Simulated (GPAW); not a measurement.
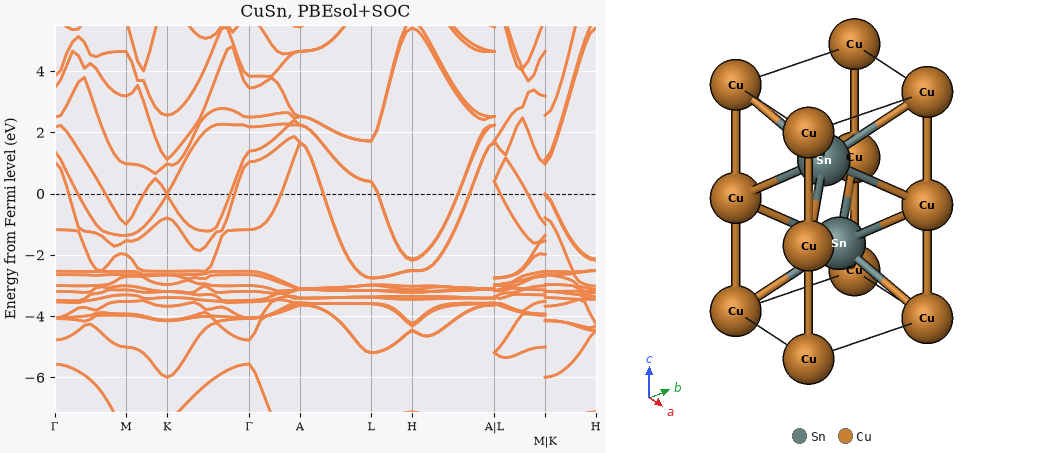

Band structure, beside the structure. Energies are counted from the Fermi level.

Calculation on NiAs-type CuSn, space group P6_3/mmc (No. 194), 4 atoms in the cell; a = 4.190 Å, c = 5.086 Å (hexagonal axes).

GPAW; PBEsol, PAW data sets generated in the run's folder for this functional, spin-orbit coupling, no magnetisation, 7×7×5 k mesh, 600 eV cutoff, Fermi-Dirac smearing of 0.05 eV.

**Is there a gap at the Fermi level?**

A metal: 8 spinor bands cross the Fermi level along this path (the two partners of a degenerate pair count as two).

**Which levels at Γ lie nearest to the Fermi level?**

At Γ the nearest levels lie 1.18 eV below and 1.03 eV above the Fermi level.

Spin-orbit coupling was added after a scalar SCF, so levels and gaps hold it while energy, forces, pressure and moments don't. This program's spin-orbit splittings come out too wide for heavy elements. The k mesh is thin for a metal, so its Fermi level is uncertain. The cell is at −4 GPa in this functional. Bands are joined in order of energy, so crossings between the computed points show as kinks or gaps.

Time and hardware: the PBEsol band structure behind this (4 atoms in its input) took 4.5 min on one thread of Arm Neoverse V1. The host was shared with other jobs, which can slow a run.
